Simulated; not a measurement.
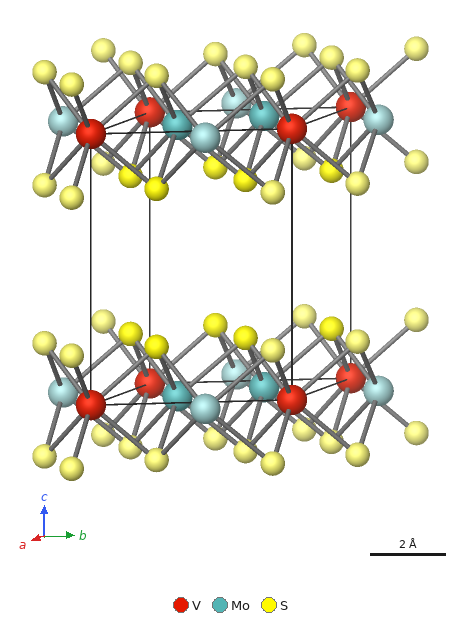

**Figure 1.** The structure as given in the input (ball-and-stick view of the cell of the calculation, seen slightly off an axis; neighbours outside the cell are drawn fainter). Near neighbours in the crystal (not all of them lie inside the picture): V has 6 S at 2.36 Å; Mo has 6 S at 2.41 Å; S has 2 Mo at 2.41 Å and 1 V at 2.36 Å.

**VMo₂S₆: band-structure calculation**

VMo₂S₆ (P-62m, 9 atoms in the cell), computed with DFT PBE, scalar-relativistic, plane waves, PAW, no spin polarisation.

The structure was made by a generator, so it may or may not be a known phase.

What the program printed:
```
scf.n_extra_bands = 22 over 39 filled bands (N_el = 77.0): the run solves 61 bands
Engine: dft, x86_64-unknown-linux-gnu
Pseudopotentials: kind: paw
Pseudopotential: V, paw, valence charge 13, recommended cutoff 420 eV (normal), V.paw
Pseudopotential: Mo, paw, valence charge 14, recommended cutoff 420 eV (normal), Mo.paw
Pseudopotential: S, paw, valence charge 6, recommended cutoff 420 eV (normal), S.paw
Functional definition: PBE
  parameter kappa = 0.804
  parameter beta = 0.06672455060314922
  exchange = pbe_x(kappa = kappa, mu = beta*pi^2/3)
  correlation = pbe_c(beta = beta)
Crystal: 9 atoms, lattice volume = 193.525 Å³
Basis set: ecut = 420 eV, 3769 PW (Γ), exchange–correlation on 80×80×100 points (8 copies of the dense FFT grid, shifted against one another)
Bands: 61, of which v1, the nominal top of the filled ones, is band 39 counted from 1 (38 counted from 0)
Symmetry: 12 space group operations
Space group: P-62m (ITA 189), of the structure as read, at distance tolerance 5.8e-5 Å
k-points: 76 of 864 (time reversal used)
Non-local potential: V, projectors of the file, l = 0: 3, l = 1: 2, l = 2: 3, l = 3: 1
Non-local potential: Mo, projectors of the file, l = 0: 3, l = 1: 2, l = 2: 2, l = 3: 1
Non-local potential: S, projectors of the file, l = 0: 2, l = 1: 2, l = 2: 2
PAW form: soft (Blöchl's): semilocal exchange-correlation on the pseudo side does not see the compensation charge
PAW one-centre angular grid: V, 590 points (default); XC on 64 Gauss nodes
PAW one-centre angular grid: Mo, 590 points (default); XC on 64 Gauss nodes
PAW one-centre angular grid: S, 110 points (default); XC on 64 Gauss nodes
Initial density: superposition of atomic densities (neutral atoms: chi_scale 0, normalization atom), corrected by the library's trained network
Initial wavefunctions: pseudopotential atomic-orbital guess
Functional: x = pbe(κ = 0.804, μ = 0.2195149727645171), c = pbe(β = 0.06672455060314922)
SCF iter   1: F=—  HF=-18244.645004 eV  |F-HF|=—  |Δ(HF+E_count)|=         —  Δρ=9.40e-3  dr2=2.67e-1  ethr=1.77e-3  ⟨swp⟩=7.8  Hψ=23180  notcnv=0  defer=211
preconditioner: auto → LDOS  [metal: Δε(μ)=0.016 eV  Ē_g=10.170 eV  σ=0.100 eV  W_gap=0.09  n_scr=40 (ndim 8)  ℏωp=19.4 eV  f_vac=0.182  D(μ)=4.06/eV (n_scr^D=22)  β→1.0]
SCF iter   2: F=—  HF=-18244.646905 eV  |F-HF|=—  |Δ(HF+E_count)|=   1.90e-3  Δρ=4.58e-3  dr2=6.57e-2  ethr=3.47e-4  ⟨swp⟩=2.0  Hψ=5933  notcnv=0  defer=984
SCF iter   3: F=—  HF=-18244.642562 eV  |F-HF|=—  |Δ(HF+E_count)|=   4.34e-3  Δρ=9.62e-4  dr2=3.17e-3  ethr=8.53e-5  ⟨swp⟩=2.0  Hψ=5084  notcnv=0  defer=984
SCF iter   4: F=—  HF=-18244.642531 eV  |F-HF|=—  |Δ(HF+E_count)|=   3.16e-5  Δρ=2.44e-4  dr2=1.49e-4  ethr=4.12e-6  ⟨swp⟩=2.2  Hψ=4527  notcnv=0  defer=984
SCF iter   5: F=—  HF=-18244.642527 eV  |F-HF|=—  |Δ(HF+E_count)|=   3.65e-6  Δρ=3.60e-5  dr2=1.51e-6  ethr=1.93e-7  ⟨swp⟩=2.0  Hψ=5133  notcnv=0  defer=984
SCF iter   6: F=—  HF=-18244.642187 eV  |F-HF|=—  |Δ(HF+E_count)|=   3.40e-4  Δρ=1.60e-5  dr2=5.70e-7  ethr=1.30e-10  ⟨swp⟩=20.3  Hψ=41407  notcnv=0
SCF iter   7: F=—  HF=-18244.642187 eV  |F-HF|=—  |Δ(HF+E_count)|=   2.49e-8  Δρ=7.11e-6  dr2=1.55e-7  ethr=7.40e-10  ⟨swp⟩=2.0  Hψ=4868  notcnv=0
SCF iter   8: F=-18244.642187 eV  HF=-18244.642187 eV  |F-HF|=8.60e-9  |Δ(HF+E_count)|=  1.60e-10  Δρ=1.83e-6  dr2=1.01e-8  ethr=1.30e-10  ⟨swp⟩=9.0  Hψ=25028  notcnv=0
SCF 1 converged in 8 iterations: F = -18244.642187 eV  dr2 = 1.01e-8
  greatest PAW one-centre occupation: 1.000 electrons in one spin orbital (limit 2), on the V atom at site 0 (counted from 0), in its partial waves of l = 0
```

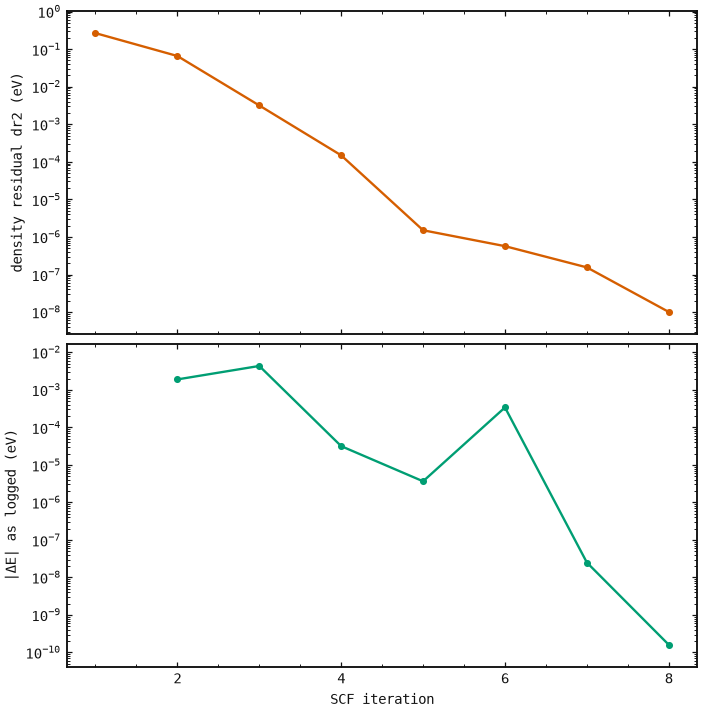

**Figure 2.** Convergence of the self-consistent field: density residual dr2 and size of the energy change against the SCF iteration. The residual falls at every step.

```
NSCF: frozen V_eff on 129 k-points
NSCF: frozen V_eff on 135 k-points
SCF converged after 8 iterations
Free energy (F): -18244.642187 eV
Harris-Foulkes:  -18244.642187 eV  (|F-HF|=8.60e-9)
Internal energy: -18244.621351 eV  (E = F + TS)
E sigma→0 (E₀):  -18244.631769 eV
Entropy (-TS):   -0.020835 eV (-2.315 meV/atom)
Fermi energy:    6.910745 eV
--- Per-component energies (eV) ---
  E_band       = -750.432124
  E_kinetic    = 1859.953153
  E_local      = -8697.017770  (includes V_loc(G=0)·N_el)
  E_nonlocal   = 407.978256
  E_hartree    = 3670.344113
  E_xc         = -1080.887641
  E_vxc        = -1149.115789  (∫ρ·V_xc dr)
  E_paw        = -11115.430649  (= ΣΔE_a)
  E_vpaw       = -512.915525  (= ΣTr[D̂ρ^β])
  E_aug_tail   = 0.000363  (compensation charges beyond the density's cutoff)
  E_ewald      = -3289.561176
  E_smearing   = -0.020835  (= −TS)
  E_closure    = -0.000000  (closes the sum)
  Σ components = -18244.642187   (vs F -18244.642187, Δ=0.00e0)
--- Forces (eV/Å), atoms counted from 1 ---
  atom   1  V     -0.00000000    -0.00000000     0.00000000
  atom   2  Mo    -0.00000000    -0.00000000     0.00000000
  atom   3  Mo    -0.00000000    -0.00000000     0.00000000
  atom   4  S      0.00035864    -0.00062119    -0.00026369
  atom   5  S      0.00035864     0.00062119    -0.00026369
  atom   6  S     -0.00071729    -0.00000000    -0.00026369
  atom   7  S      0.00035864    -0.00062119     0.00026369
  atom   8  S      0.00035864     0.00062119     0.00026369
  atom   9  S     -0.00071729    -0.00000000     0.00026369
  max |Σ_I F_I| component: 8.26e-17 eV/Å
--- Stress (GPa, compression-positive) ---
       -0.001228       0.000000       0.000000
        0.000000      -0.001228       0.000000
        0.000000       0.000000      -0.013406
  P = ⅓ Tr σ = -0.0053 GPa (-0.053 kbar)
--- Band table (eV; the first three rows and the last of 76) ---
  k-point 0: bands = ["-57.1318", "-54.0444", "-54.0176", "-30.9903", "-30.9903", "-30.9849", "-28.2402", "-28.2402", "-28.1604", "-28.1070", "-28.0714", "-28.0714", "-7.1417", "-5.7744", "-5.0735", "-5.0735", "-4.7612", "-4.7612", "1.3815", "1.8017", "1.8017", "2.3990", "2.5179", "2.8328", "2.8328", "3.3804", "3.3804", "3.8659", "4.3205", "4.5115", "4.5115", "5.1162", "5.1162", "5.6856", "5.6877", "5.6877", "6.9986", "7.1149", "7.1149", "8.4057", "8.4408", "9.6254", "9.6254", "9.8166", "9.8166", "9.9943", "9.9943", "10.2057", "10.2057", "11.5147", "11.5147", "12.8433", "13.5203", "13.5203", "13.8098", "14.0781", "14.3660", "16.0013", "16.7249", "16.7249", "17.5483"]
  k-point 1: bands = ["-57.1318", "-54.0444", "-54.0176", "-30.9903", "-30.9903", "-30.9849", "-28.2402", "-28.2402", "-28.1604", "-28.1071", "-28.0713", "-28.0713", "-7.1363", "-5.7846", "-5.0697", "-5.0697", "-4.7660", "-4.7660", "1.4280", "1.7975", "1.7975", "2.4065", "2.5244", "2.8401", "2.8401", "3.4125", "3.4125", "3.8537", "4.3076", "4.5130", "4.5130", "5.0717", "5.0717", "5.4961", "5.6789", "5.6789", "7.1194", "7.1194", "7.1265", "8.4061", "8.4412", "9.6204", "9.6204", "9.8281", "9.8281", "9.9504", "9.9504", "10.2352", "10.2352", "11.4679", "11.4679", "12.9677", "13.6491", "13.6491", "13.9098", "14.1529", "14.5167", "15.9654", "16.9638", "16.9638", "17.2382"]
  k-point 2: bands = ["-57.1318", "-54.0444", "-54.0176", "-30.9903", "-30.9903", "-30.9849", "-28.2402", "-28.2402", "-28.1604", "-28.1071", "-28.0713", "-28.0713", "-7.1252", "-5.8053", "-5.0615", "-5.0615", "-4.7760", "-4.7760", "1.5264", "1.7894", "1.7894", "2.4223", "2.5376", "2.8546", "2.8546", "3.4823", "3.4823", "3.8290", "4.2814", "4.5169", "4.5169", "4.9743", "4.9743", "5.1782", "5.6639", "5.6639", "7.1287", "7.1287", "7.3149", "8.4067", "8.4420", "9.6102", "9.6102", "9.8484", "9.8484", "9.8685", "9.8685", "10.2990", "10.2990", "11.3733", "11.3733", "13.2137", "13.9258", "13.9258", "14.1181", "14.4385", "14.9384", "15.8531", "16.4283", "16.5814", "17.5453"]
  k-point 75: bands = ["-57.1317", "-54.0311", "-54.0311", "-30.9899", "-30.9899", "-30.9847", "-28.2609", "-28.1557", "-28.1557", "-28.1338", "-28.1338", "-28.0527", "-5.9043", "-5.8278", "-5.8278", "-5.3731", "-5.1144", "-5.1144", "1.7649", "1.9421", "1.9421", "2.6310", "3.0083", "3.0083", "3.0857", "3.0857", "3.2484", "4.0317", "4.4600", "4.4600", "5.2502", "5.4286", "5.4286", "5.4865", "5.5465", "5.5465", "6.2582", "6.2582", "6.3919", "8.9483", "8.9483", "9.1536", "9.1667", "9.4096", "9.4096", "9.9110", "9.9110", "10.0905", "10.7669", "10.7669", "11.0311", "14.5361", "14.6953", "14.6953", "14.7048", "14.8913", "14.8913", "15.6499", "15.6499", "15.8223", "15.8223"]
--- Löwdin populations: 9 sites ---
  site symbol       q [e]
     0      V     12.3942
     1     Mo     13.6474
     2     Mo     13.6474
     3      S      6.1143
     4      S      6.1143
     5      S      6.1143
     6      S      6.1143
     7      S      6.1143
     8      S      6.1143
  spilling = 0.008120 (of n_electrons = 77.000000)
--- Bader charges: 9 sites ---
  site symbol  charge [e]  shift [e]
     0      V      1.3904     0.0021
     1     Mo      1.2752     0.0020
     2     Mo      1.2751     0.0020
     3      S     -0.6568     0.0010
     4      S     -0.6568     0.0010
     5      S     -0.6568     0.0010
     6      S     -0.6568     0.0010
     7      S     -0.6568     0.0010
     8      S     -0.6568     0.0010
  estimated error of the sums over rays = 7.2e-4 e
```

File populations.tsv:
```
# site	symbol	l	j	q
# orbitals = lowdin
# n_electrons = 77.000000
# spilling = 0.008120
0	V	0_3S	-	1.989350
0	V	0_4S	-	0.483117
0	V	1_3P	-	5.995991
0	V	2_3D	-	3.925707
1	Mo	0_4S	-	1.968420
1	Mo	0_5S	-	0.528303
1	Mo	1_4P	-	5.993254
1	Mo	2_4D	-	5.157413
2	Mo	0_4S	-	1.968420
2	Mo	0_5S	-	0.528303
2	Mo	1_4P	-	5.993254
2	Mo	2_4D	-	5.157413
3	S	0_3S	-	1.783623
3	S	1_3P	-	4.330678
4	S	0_3S	-	1.783623
4	S	1_3P	-	4.330678
5	S	0_3S	-	1.783623
5	S	1_3P	-	4.330678
6	S	0_3S	-	1.783623
6	S	1_3P	-	4.330678
7	S	0_3S	-	1.783623
7	S	1_3P	-	4.330678
8	S	0_3S	-	1.783623
8	S	1_3P	-	4.330678
```

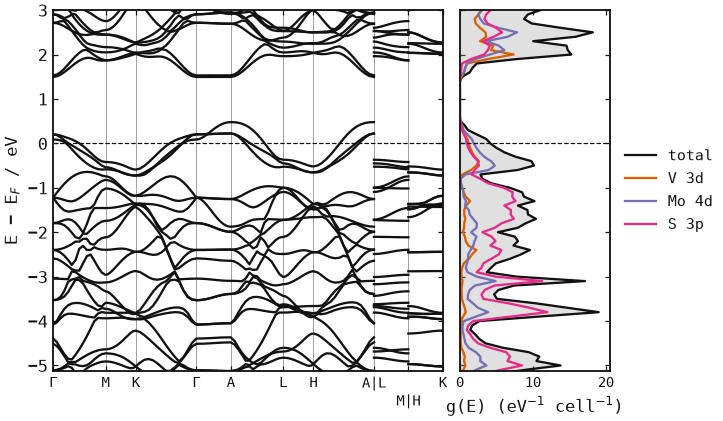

**Figure 3.** Band structure along Γ–M–K–Γ–A–L–H–A|L–M|H–K and density of states (projected on Löwdin-orthogonalised atomic shells), with energies from the Fermi level. Bands cross the Fermi level: a metal at this level of theory.

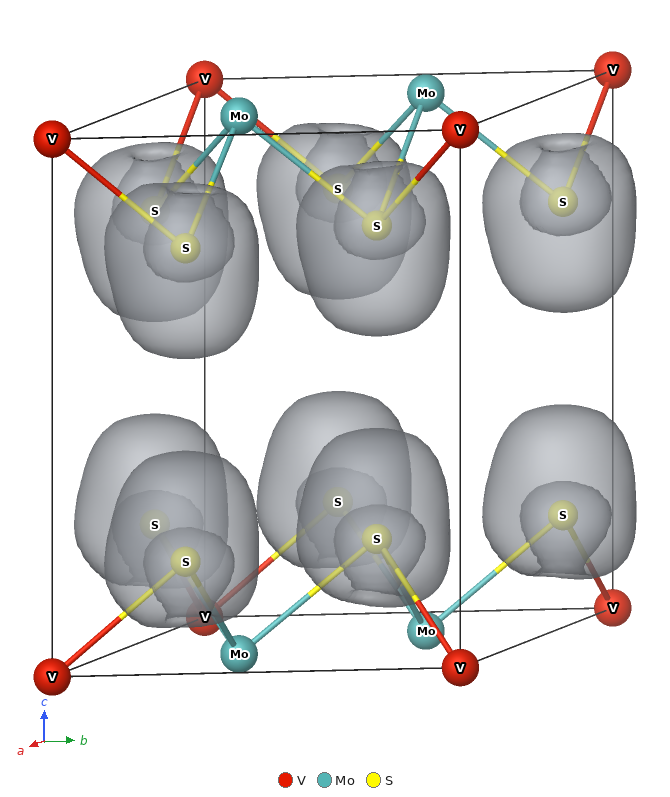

**Figure 4.** Isosurface of the ELF at 0.75 (grey), seen slightly off an axis. Only the valence region is drawn (cores and ρ < 0.01 e/Å³ removed). Sticks mark near contacts. The outline is the cell set on symmetry axes. Along the contacts the grid gives the following. V–S (2.36 Å): the ELF is about 0.55 at the midpoint. Mo–S (2.41 Å): the ELF is about 0.45 at the midpoint. The fields are those of the smooth PAW valence density.

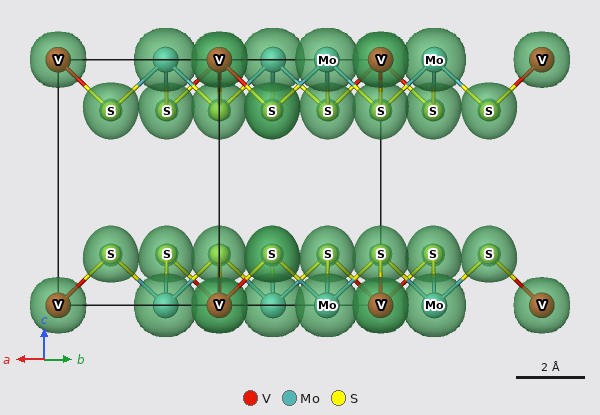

**Figure 5.** Isosurface of the valence pseudo-density at 0.8 e/Å³ (green), seen along [110]. Sticks mark near contacts. The outline is the cell set on symmetry axes. At this value the density breaks into separate islands; it holds about 55 % of the electrons treated as valence (semicore included). It is pinched off along the V–S (2.36 Å) and Mo–S (2.41 Å) contacts. On the grid the lowest density along these lines, outside the cores, is 0.51 e/Å³ (V–S, 2.36 Å) and 0.61 e/Å³ (Mo–S, 2.41 Å).

This output came from the following input.

The input:
```yaml
crystal:
  lattice:
    - [5.5322589433, 0.0, 0.0]
    - [-2.7661294717, 4.7910767852, 0.0]
    - [0.0, 0.0, 7.3013220616]
  atoms:
    - { symbol: V, position: [0.0, 0.0, 0.0] }
    - { symbol: Mo, position: [0.6666666667, 0.3333333333, 0.0] }
    - { symbol: Mo, position: [0.3333333333, 0.6666666667, 0.0] }
    - { symbol: S, position: [0.0, 0.3265327294, 0.2086084757] }
    - { symbol: S, position: [0.6734672706, 0.6734672706, 0.2086084757] }
    - { symbol: S, position: [0.3265327294, 0.0, 0.2086084757] }
    - { symbol: S, position: [0.0, 0.3265327294, 0.7913915243] }
    - { symbol: S, position: [0.6734672706, 0.6734672706, 0.7913915243] }
    - { symbol: S, position: [0.3265327294, 0.0, 0.7913915243] }
basis:
  ecutwfc: 420
kpoints:
  mp_grid: { grid: [12, 12, 6] }
  band_path:
    path:
      - [[0.0, 0.0, 0.0], [0.5, 0.0, 0.0], [0.33333333, 0.33333333, 0.0], [0.0, 0.0, 0.0], [0.0, 0.0, 0.5], [0.5, 0.0, 0.5], [0.33333333, 0.33333333, 0.5], [0.0, 0.0, 0.5]]
      - [[0.5, 0.0, 0.5], [0.5, 0.0, 0.0]]
      - [[0.33333333, 0.33333333, 0.5], [0.33333333, 0.33333333, 0.0]]
    npoints: 14
hamiltonian:
  xc: pbe
scf:
  occupations: { method: gaussian, width: 0.1 }
  n_extra_bands: 22
output:
  forces: true
  stress: true
  eigenvalues: true
  populations: true
  dos: { projected: true, de: 0.02, nscf_kmesh: { grid: [15, 15, 8] } }
  bader: true
  write_density: true
  write_potential: true
  elf: true
  volumetric_format: npy
```

Launched with:
```bash
dft run input.yaml --threads 1 --pin off --max-ram 2560MiB --backend cpu --events-out ev --progress --plain --runs-dir out
```

Key numbers:

```json
{"quantity": "outcome", "value": "converged"}
{"quantity": "space group (tolerance 0.01 Å)", "value": "P-62m (189)"}
{"quantity": "electrons treated", "value": "77"}
{"quantity": "free energy", "value": "−18244.6422 eV"}
{"quantity": "Fermi energy", "value": "6.911 eV"}
{"quantity": "gap on the k-point mesh", "value": "none (metallic)"}
{"quantity": "pressure", "value": "−0.01 GPa"}
{"quantity": "largest force (length of the vector)", "value": "0.001 eV/Å"}
{"quantity": "hardware", "value": "1 thread of Intel Xeon (Granite Rapids), 96 GiB of memory available, shared host"}
{"quantity": "wall time", "value": "3.3 min"}
{"quantity": "peak memory", "value": "1.2 GiB"}
```

The run has no spin polarisation, so a magnetic state may lie lower.
